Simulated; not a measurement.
# How the field shapes the ³⁹K line of KBF₄

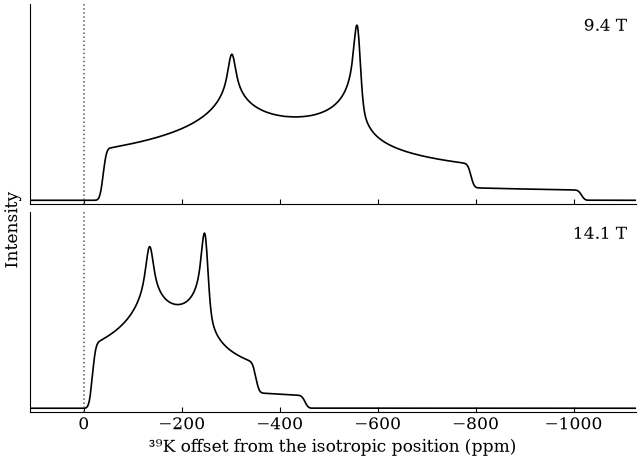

KBF₄, triclinic, space group P1 (No. 1). The field gradients at the nuclei come from a PBEsol calculation by the program. ³⁹K has spin 3/2. Drawn is its central transition under fast spinning, to second order in the quadrupolar coupling, with 12 ppm of broadening; dotted lines mark the isotropic shift.

| site | neighbours | atoms in the computed cell | C_Q (MHz) | η |
| --- | --- | --- | --- | --- |
| K | eight F at 2.63 to 2.97 Å | 1 | 2.34 | 0.47 |

One site gives one such line: its steps and horns come from crystallites in all orientations, not from several sites. The second-order effect pulls the line to the right of its isotropic position, the centre of gravity of K by 420.9 ppm at 9.4 T and by 187.1 ppm at 14.1 T. In ppm it falls with the square of the field, so the width shrinks by the same factor, 2.2. The structure is taken as given: this run doesn't tell whether it is the form that the compound takes at room conditions.

Cost of the run (SCF and fields at the nuclei, PBEsol, KBF4, 6 atoms, k-mesh 5×4×4, cutoff 420 eV): 3.2 s of wall time on 4 threads of AMD EPYC 7R43 (Zen 3), shared host.
